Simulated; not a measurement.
**SnSeS (model structure): convergence and level of theory in optics**

Aim: to see which settings the spectrum of SnSeS (model structure) depends on, and what each costs. The cell was made here by substitution or stacking, whether or not such a phase is known.

Method: DFT, PBE, plane-wave PAW, default files, scalar-relativistic, independent-particle optical response without local fields.

### 1. The structure

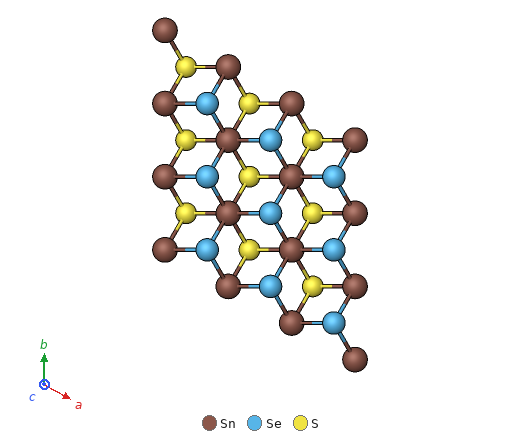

Start, viewed from above; tin brown, selenium blue, sulfur yellow. 3×3×1 cells are drawn. Some periodic images of atoms are drawn too.

The cell holds 3 atoms: 1 Sn, 1 Se and 1 S. Its edges and angles: a = 3.317 Å, b = 3.317 Å, c = 29.354 Å, α = 90.0°, β = 90.0°, γ = 120.0°. All Ti replaced by Sn in a single layer of TiSeS. Vacuum lies along c. The height across the vacuum is the one that the program set for its solve, not the one typed.

### 2. Relaxation

Spectra hang on bond lengths, so the cell is first brought to its minimum.

This step: DFT, PBE, plane-wave PAW, default files, scalar-relativistic, relaxation.

Contents of input.yaml:

```yaml
crystal:
  lattice:
    - [3.31702573, 0.0, 0.0]
    - [-1.65851287, 2.87262855, 0.0]
    - [0.0, 0.0, 18.92030911]
  atoms:
    - { symbol: Sn, position: [0.0, 0.0, 0.49346447] }
    - { symbol: Se, position: [0.66666667, 0.33333333, 0.57338539] }
    - { symbol: S, position: [0.33333333, 0.66666667, 0.42661461] }
  periodic: [true, true, false]
kpoints:
  mp_grid: { grid: [9, 9, 1] }
scf:
  occupations: { method: fermi_dirac, width: 0.05 }
hamiltonian:
  xc: pbe
  pseudopotentials: { kind: paw }
output:
  forces: true
  stress: true
relax:
  f_tol: 0.02
  max_steps: 50
  cell: {}
```

Run with:

```
$ dft run input.yaml --threads 4 --pin off --max-ram 8192MiB --backend cpu --events-out ev --progress --plain --runs-dir out
```

Numbers of over 12 decimals in the logs are rounded to 6 here.

Output:

```text
[...]
F+E_penalty+E_count = -12396.39071727 eV   max|allowed force component| = 5.629e-3 eV/Å   (the final SCF, on the basis selected at the relaxed cell)
  cell:  # Å, volume = 364.1124 Å³
    - [3.784596, 3.2936700606358005e-9, 0]
    - [-1.892298, 3.277557, 0]
    - [0, 0, 29.353897]
  atoms:
    - { symbol: Sn, position: [-1.9430448605606923e-19, 1.943044860560699e-19, 0.319094] }
    - { symbol: Se, position: [0.666667, 0.333333, 0.374113] }
    - { symbol: S, position: [0.333333, 0.666667, 0.269418] }
[key lines of the parts left out:]
SCF converged after 7 iterations
Free energy (F): -12396.390717 eV
Fermi energy:    -5.729958 eV
P = ½ c Tr σ = 0.0190 N/m
```

It took 6.7 s on 4 threads of AMD EPYC 9R45, shared host; peak memory 0.71 GiB; 24 s of CPU time.

With the open boundary the program solves in a cell lengthened to 29.4 Å along the normal; volumes below are of that cell.

Step by step:

```tsv
step	energy less that of the first step (eV)	largest force component (eV/Å)	volume (Å³)
1	0.0000	6.3895	279.70
2	-1.8487	1.8457	290.80
3	-2.5913	0.8109	319.72
4	-2.8839	0.2104	348.85
5	-2.9122	0.0416	360.33
6	-2.9131	0.0069	363.08
7*	-2.9244	0.0132	363.08
8	-2.9245	0.0056	364.11
9*	-2.9246	0.0056	364.11
```

Relaxation steps marked * repeat the geometry before them on a plane-wave basis chosen anew for their cell, so energy and pressure can jump there.

Forces are held to the 6 operations that the run works with; a distortion that breaks them can't arise in this run.

```tsv
cell as run	before	after	change
a (Å)	3.317	3.785	+14.1 %
b (Å)	3.317	3.785	+14.1 %
```

The atoms that moved most (Å, along periodic axes as changes of fractional coordinates times the final cell, across vacuum about the mean position):

```tsv
atom	dx	dy	dz	length
S3	0.000	0.000	-0.163	0.163
Se2	0.000	0.000	0.133	0.133
Sn1	0.000	0.000	0.030	0.030
```

The relaxed structure:

```
Sn Se S
1.0
     3.78460    0.00000    0.00000
    -1.89230    3.27756    0.00000
     0.00000    0.00000   29.35390
Sn Se S
1 1 1
Direct
  0.00000 0.00000 0.31909
  0.66667 0.33333 0.37411
  0.33333 0.66667 0.26942
```

The relaxation ends with a largest force component of 0.0056 eV/Å.

### 3. Spectrum

The spectrum is a sum over vertical transitions between filled and empty bands at the fixed density, so many empty bands are needed.

This step: DFT, PBE, plane-wave PAW, default files, scalar-relativistic, independent-particle optical response without local fields.

Contents of input.yaml:

```yaml
crystal:
  lattice:
    - [3.7845963281, 3.3e-09, 0.0]
    - [-1.8922981669, 3.2775565616, 0.0]
    - [0.0, 0.0, 29.3538970518]
  atoms:
    - { symbol: Sn, position: [0.0, 0.0, 0.3190944388] }
    - { symbol: Se, position: [0.6666666667, 0.3333333333, 0.3741133772] }
    - { symbol: S, position: [0.3333333333, 0.6666666667, 0.26941767] }
  periodic: [true, true, false]
kpoints:
  mp_grid: { grid: [8, 8, 1] }
scf:
  occupations: { method: fixed }
hamiltonian:
  xc: pbe
  pseudopotentials: { kind: paw }
output:
  optics:
    e_range: [0, 20]
    de: 0.05
    sigma: 0.05
    nscf_kmesh: { grid: [15, 15, 1] }
    bands: { spectra_wanted_up_to: 20 }
```

Output:

```text
[...]
Crystal: 3 atoms, lattice volume = 364.112 Å³
Basis set: ecut = 420 eV, 7107 PW (Γ)
Bands: 22, of which v1, the nominal top of the filled ones, is band 18 counted from 1 (17 counted from 0)
[...]
k-points: 10 of 64 (time reversal used)
[...]
SCF 1 converged in 11 iterations: F = -12396.389987 eV  dr2 = 2.22e-12
[...]
SCF converged after 11 iterations
Free energy (F): -12396.389987 eV
[...]
Fermi energy:    -6.245043 eV
[...]
(head of the table of spectra)
# eps_inf(xx yy zz) = 2.940207 2.940207 2.317024
# eps_inf_bands = all
# eps_inf_summed_bands(xx yy zz) = 2.928947 2.928947 2.305721
# eps_inf_completed(xx yy zz) = 2.940207 2.940207 2.317024
# k_sum = mesh_cells
# eps2_relative_error = 0.0007
# eps_inf_relative_error = 0.0041
# f_sum_n_eff(xx yy zz) = 20.024162 20.024162 19.971134 of n_electrons = 36.000000
# f_sum_n_eff_momentum_only(xx yy zz) = 17.862301 17.862301 17.818953
# n_bands = 114
# n_bands_set_by = photon_energy
# valid_up_to_ev = 27.021446
# evaluated_top_ev = 77.250000
# all_electron_strengths = true
# band_completion = completed
# lanczos_steps = 4
# wanted_up_to_ev = 20.000000
# change_inside_cells = 0.0003 (estimated)
```

Elapsed: 29 s, on 4 threads; peak memory 1.6 GiB.

This step gave:

- static polarisability along x: 4.532 Å
- onset (0.5 % absorbance, or the direct gap if higher): 1.393 eV
- strongest absorbance peak: 4.677 eV
- peak absorbance: 27.86 %
- least direct gap on the mesh: 1.382 eV
- bands summed: 114
- spectra valid up to: 27.02 eV
- program's estimate of the k-sum error in Im epsilon: 0.07 %
- electrons in the f-sum: 20.02

The absorbance of the free sheet, E ∥ x or y has structure finer than the step of the table below, so its rows give means over 1 eV, whole bins alone (the curve runs from 0 to 20 eV). Peaks (eV: height): 3.6: 23.2, 4.7: 27.3, 6.0: 17.6, 6.4: 19.9, 6.7: 18.2, 8.6: 15.5.

Absorbance of the free sheet, E ∥ x or y against photon energy; means over each step:

```tsv
photon energy (eV)	absorbance of the free sheet, E ∥ x or y (%)
1	0.0908
2	1.84
3	6.42
4	14.9
5	16.9
6	14.6
7	9.08
8	6.54
9	10.5
10	6.03
11	4.89
12	4.73
13	3.84
14	2.95
15	2.46
16	1.70
17	1.71
18	1.45
19	1.17
```

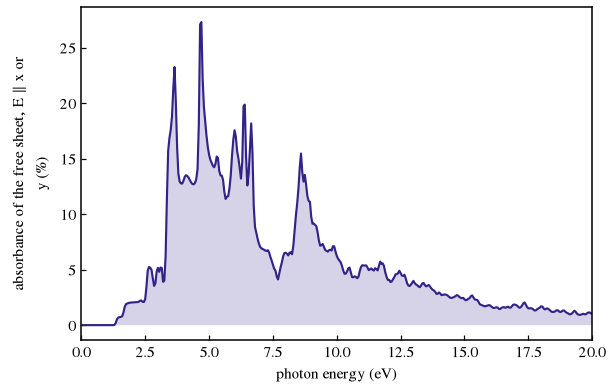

Absorbance of the free sheet, E ∥ x or y, plotted against photon energy.

### 4. Functional r2SCAN

r2SCAN is a meta-GGA; through the kinetic-energy density it tends to open gaps somewhat over a GGA.

This step: DFT, r2SCAN, plane-wave PAW, default files, scalar-relativistic, independent-particle optical response without local fields.

Changes to input.yaml since step 3:

```diff
@@ -15,3 +15,3 @@
 hamiltonian:
-  xc: pbe
+  xc: r2scan
   pseudopotentials: { kind: paw }
```

Output:

```text
[...]
Crystal: 3 atoms, lattice volume = 364.112 Å³
Basis set: ecut = 500 eV, 9107 PW (Γ), exchange–correlation on 120×120×864 points (64 copies of the dense FFT grid, shifted against one another)
Bands: 22, of which v1, the nominal top of the filled ones, is band 18 counted from 1 (17 counted from 0)
[...]
k-points: 10 of 64 (time reversal used)
[...]
SCF 1 converged in 11 iterations: F = -12423.854201 eV  dr2 = 4.76e-12
[...]
SCF converged after 11 iterations
Free energy (F): -12423.854201 eV
[...]
Fermi energy:    -6.560984 eV
[...]
(head of the table of spectra)
# eps_inf(xx yy zz) = 2.629922 2.629922 2.164655
# eps_inf_bands = all
# eps_inf_summed_bands(xx yy zz) = 2.618377 2.618377 2.153059
# eps_inf_completed(xx yy zz) = 2.629922 2.629922 2.164655
# k_sum = mesh_cells
# eps2_relative_error = 0.0007
# eps_inf_relative_error = 0.0041
# f_sum_n_eff(xx yy zz) = 20.575249 20.575249 20.517686 of n_electrons = 36.000000
# f_sum_n_eff_momentum_only(xx yy zz) = 16.809808 16.809808 16.774713
# n_bands = 111
# n_bands_set_by = photon_energy
# valid_up_to_ev = 27.515987
# evaluated_top_ev = 78.650000
# all_electron_strengths = true
# band_completion = completed
# lanczos_steps = 5
# wanted_up_to_ev = 20.000000
# change_inside_cells = 0.0003 (estimated)
```

The job ended after 45 s (4 threads; peak memory 2.3 GiB).

This step gave:

| Item | Value |
| --- | --- |
| static polarisability along x | 3.807 Å |
| onset (0.5 % absorbance, or the direct gap if higher) | 1.703 eV |
| strongest absorbance peak | 5.198 eV |
| peak absorbance | 29.56 % |
| least direct gap on the mesh | 1.680 eV |
| bands summed | 111 |
| spectra valid up to | 27.52 eV |
| electrons in the f-sum | 20.58 |

The absorbance of the free sheet has structure finer than the step of the table below, so its rows give means over 2 eV, whole bins alone (the curve runs from 0 to 20 eV). Peaks (eV: height): base run 3.6: 23.2, 4.7: 27.3, 6.0: 17.6, 6.4: 19.9, 6.7: 18.2, 8.6: 15.5; functional r2SCAN 4.0: 23.0, 5.2: 29.6, 6.5: 18.0, 6.9: 20.6, 7.2: 19.8, 9.2: 15.4.

The runs together. The absorbance of the free sheet by photon energy; means over each step:

```tsv
photon energy (eV)	base run (%)	functional r2SCAN (%)
2	2.06	1.17
4	14.4	10.8
6	13.8	16.1
8	8.09	7.99
10	6.22	8.77
12	4.66	5.00
14	3.02	3.83
16	1.87	2.36
18	1.47	1.70
```

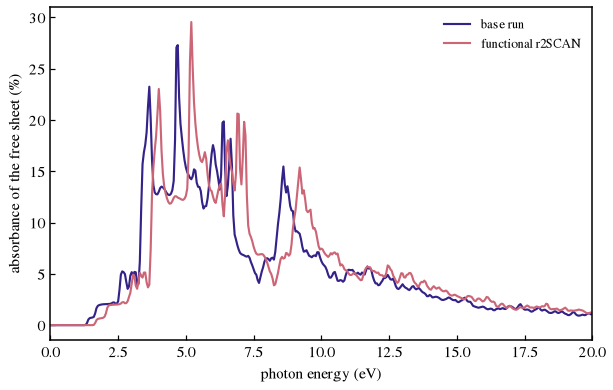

Absorbance of the free sheet, plotted against photon energy.

The static polarisability goes from 4.53 to 3.81 Å, the least direct gap goes from 1.38 to 1.68 eV, the onset goes from 1.39 to 1.70 eV and the strongest peak goes from 4.68 to 5.20 eV, at 1.6 times the base run's time.

### 5. What came out

```json
{
  "static polarisability along x": "4.53 Å",
  "onset (0.5 % absorbance, or the direct gap if higher)": "1.39 eV",
  "strongest absorbance peak": "4.68 eV",
  "peak absorbance": "27.9 %"
}
```

What this shows: The static polarisability moves in “functional r2SCAN” (-16 %). In the base run the highest peak of the absorbance is 27.9 % of normally incident light, at 4.68 eV (E ∥ x, up to 20 eV). Excitons and phonon-assisted transitions are missing, and so are local fields; PBE gaps are as a rule too small, which pulls the onset down and the polarisability up. In the base run ε includes the program's bounded estimate of what the bands above those summed add. Spin-orbit coupling is left out although heavy atoms are present. In the base run the cell is 29.4 Å high, and the in-plane polarisability is (ε − 1) times that height over 4π; a run in another cell uses its own height.

[Logs are printed without paths, hosts, clocks, repeated set-up lines and the standing remarks that a program may print on its own settings, such as how far it seeks lower states.]

[Hosts, paths, dates, database ids (printed as entryN), source tags and the programs' standing remarks are cut or masked in the printed files.]
